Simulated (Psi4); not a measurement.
# wB97X-V/cc-pVDZ run of SCl2O2 (sulfuryl chloride)

What is the vertical ionisation energy of SCl2O2 (sulfuryl chloride) at wB97X-V/cc-pVDZ? 

The calculation is run with Psi4 1.11.

3 further runs of the same task are left out: 2 that didn't finish, 1 set aside as unsound or not needed.

**The experiment to reproduce.**

NIST CCCBDB quotes, for the gas: dipole moment 1.81 D.

The runs below are set against these values where they give the same quantity.

## Step 1: Starting point

The species is SCl2O2 (5 atoms), meant as a singlet with charge 0. SMILES: `O=S(=O)(Cl)Cl`. The coordinates come from a PBE0-D4/def2-TZVP relaxation.

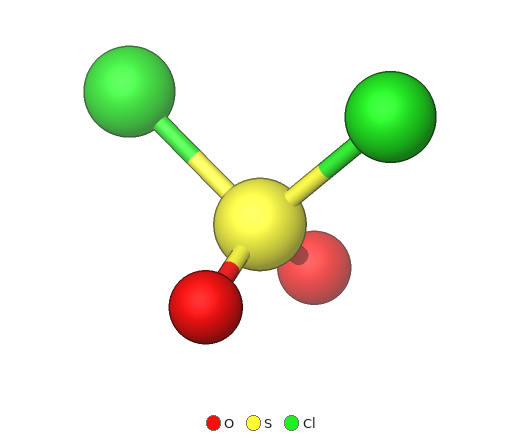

Viewed from a chosen angle; oxygen red, sulfur yellow, chlorine green.

## Step 2: A single-point energy at wB97X-V/cc-pVDZ

The input, calc.dat:

```
memory 1600 MB

molecule {
  0 1
  O
  S 1 1.415472
  O 2 1.415621 1 122.97473
  Cl 2 2.012797 1 107.78315 3 126.18163
  Cl 2 2.012832 1 107.78165 3 -126.17352
  symmetry c1
  no_reorient
  no_com
}

set globals {
  basis cc-pVDZ
  puream true
  e_convergence 1e-09
  d_convergence 1e-08
  scf_type pk
  dft_radial_points 99
  dft_spherical_points 590
}

energy('wb97x-v')
```

Run with:

```bash
psi4 calc.dat calc.out -n 1
```

calc.out:

```text
[...]
  Running in c1 symmetry.
[...]
  Nuclear repulsion =  404.866166442751819
[...]
  Multiplicity = 1
[...]
  Nalpha       = 33
  Nbeta        = 33
[...]
    Number of basis functions: 82
[...]
   @RKS iter   1: -1468.39598267475571    7.93793e-01   1.06391e-02 ADIIS/DIIS
[...]
   @RKS iter  12: -1468.70878092242060   -1.52340e-11   8.40314e-09 DIIS
[...]
    Orbital Energies [Eh]
    ---------------------
    Doubly Occupied:
       1A   -101.581945     2A   -101.581931     3A    -89.186615
       4A    -19.283035     5A    -19.283002     6A     -9.613915
       7A     -9.613865     8A     -8.325498     9A     -7.369972
      10A     -7.369958    11A     -7.358683    12A     -7.358669
      13A     -7.358263    14A     -7.358249    15A     -6.280850
      16A     -6.280606    17A     -6.279283    18A     -1.331788
      19A     -1.215431    20A     -1.053779    21A     -1.015539
      22A     -0.784615    23A     -0.687231    24A     -0.659737
      25A     -0.625853    26A     -0.520578    27A     -0.516059
      28A     -0.513457    29A     -0.497860    30A     -0.478421
      31A     -0.452966    32A     -0.448924    33A     -0.445284
[...]
  @RKS Final Energy: -1468.70878092242060
   => Energetics <=
    Nuclear Repulsion Energy =            404.8661664427518190
    One-Electron Energy =               -2830.9587704053365087
    Two-Electron Energy =                1031.6731997012245756
    DFT Exchange-Correlation Energy =     -74.5580205788509716
    Empirical Dispersion Energy =           0.0000000000000000
    VV10 Nonlocal Energy =                  0.2686439177906260
    Total Energy =                      -1468.7087809224206012
[...]
 Multipole Moments:
 ------------------------------------------------------------------------------------
     Multipole            Electronic (a.u.)      Nuclear  (a.u.)        Total (a.u.)
 ------------------------------------------------------------------------------------
 L = 1.  Multiply by 2.5417464519 to convert [e a0] to [Debye]
 Dipole X            :          0.0000416            0.0000894            0.0001309
 Dipole Y            :          1.7914763           -1.2710811            0.5203952
 Dipole Z            :          0.9729389           -0.6905675            0.2823714
 Magnitude           :                                                    0.5920682
[...]
```

Run time: 41 s. Hardware: 1 thread of AMD EPYC 9R45 (Zen 5), shared host; peak memory 1 GiB.

## Step 3: The doublet cation, same level

The input, cl2o2s_ase.py:

```python
import numpy as np
from ase.calculators.psi4 import Psi4
from ase import Atoms

a = Atoms(['O', 'S', 'O', 'Cl', 'Cl'], positions=[
    [0.866100, 0.300300, -1.246600],
    [-0.068500, 0.126800, -0.197800],
    [-1.381700, 0.653700, -0.241000],
    [-0.209600, -1.845200, 0.179900],
    [0.793700, 0.764400, 1.505600],
])
calc = Psi4(atoms=a, method='wb97x-v', basis='cc-pVDZ', memory='1600MB', num_threads=1, charge=1, multiplicity=2, label='psi4-calc', reference='uks')
calc.psi4.set_options({'puream': True, 'e_convergence': 1e-09, 'd_convergence': 1e-08, 'scf_type': 'pk', 'dft_radial_points': 99, 'dft_spherical_points': 590, 'maxiter': 200})
a.calc = calc

print(f'energy: {a.get_potential_energy():.6f} eV')
```

Run with:

```bash
python cl2o2s_ase.py
```

psi4-calc.dat:

```text
[...]
  Running in c1 symmetry.
[...]
  Nuclear repulsion =  404.866142157148261
[...]
  Multiplicity = 2
[...]
  Nalpha       = 33
  Nbeta        = 32
[...]
    Number of basis functions: 82
[...]
   @UKS iter   1: -1467.86229029259403    1.32748e+00   1.13120e-02 ADIIS/DIIS
[...]
   @UKS iter  28: -1468.24478552805681   -3.63798e-12   7.61728e-09 DIIS
[...]
   @S^2 Observed:                7.576802989E-01
[...]
    Orbital Energies [Eh]
    ---------------------
    Alpha Occupied:
       1A   -101.869646     2A   -101.869599     3A    -89.417440
       4A    -19.524940     5A    -19.524784     6A     -9.898449
       7A     -9.898383     8A     -8.558075     9A     -7.653806
      10A     -7.653756    11A     -7.650159    12A     -7.650114
      13A     -7.639848    14A     -7.639804    15A     -6.513276
      16A     -6.513267    17A     -6.511274    18A     -1.567499
      19A     -1.450309    20A     -1.318303    21A     -1.287003
      22A     -1.032259    23A     -0.934223    24A     -0.890718
      25A     -0.852802    26A     -0.788183    27A     -0.764284
      28A     -0.756148    29A     -0.740999    30A     -0.735042
      31A     -0.717693    32A     -0.695631    33A     -0.681512
[...]
  @UKS Final Energy: -1468.24478552805681
   => Energetics <=
    Nuclear Repulsion Energy =            404.8661421571482606
    One-Electron Energy =               -2814.2148904097766717
    Two-Electron Energy =                1015.1740620330068623
    DFT Exchange-Correlation Energy =     -74.3361419685066096
    Empirical Dispersion Energy =           0.0000000000000000
    VV10 Nonlocal Energy =                  0.2660426600711219
    Total Energy =                      -1468.2447855280568092
[...]
 Multipole Moments:
 ------------------------------------------------------------------------------------
     Multipole            Electronic (a.u.)      Nuclear  (a.u.)        Total (a.u.)
 ------------------------------------------------------------------------------------
 L = 1.  Multiply by 2.5417464519 to convert [e a0] to [Debye]
 Dipole X            :          0.7228461           -0.4051014            0.3177446
 Dipole Y            :         -1.3359196            0.7495985           -0.5863211
 Dipole Z            :          2.0834701           -1.1689849            0.9144852
 Magnitude           :                                                    1.1318203
[...]
```

The script printed:

```text
energy: -39952.975637 eV
```

It took 82 s on 1 thread of AMD EPYC 9R45 (Zen 5), shared host; peak memory 1 GiB.

## Step 4: What came out

At wB97X-V/cc-pVDZ:

```
                                          quantity           value
                      singlet SCl2O2: total energy  -1468.70878 Eh
                     singlet SCl2O2: dipole moment          1.50 D
                       singlet SCl2O2: HOMO energy       -12.12 eV
                       singlet SCl2O2: LUMO energy        -0.63 eV
                     singlet SCl2O2: HOMO–LUMO gap        11.49 eV
                      doublet cation: total energy  -1468.24479 Eh
doublet cation: HOMO energy (highest over α and β)       -18.43 eV
 doublet cation: LUMO energy (lowest over α and β)       -12.92 eV
                              doublet cation: ⟨S²⟩           0.758
vertical ionisation energy (to the doublet cation)       12.626 eV
```

In words: The vertical ionisation energy comes to 12.63 eV (291 kcal/mol). −ε(HOMO) before ionisation, 12.12 eV, is 0.51 eV below this ionisation energy. At wB97X-V/cc-pVDZ: The measured dipole moment is 1.81 D (NIST CCCBDB); the computed value is 0.31 D (17 %) too low.
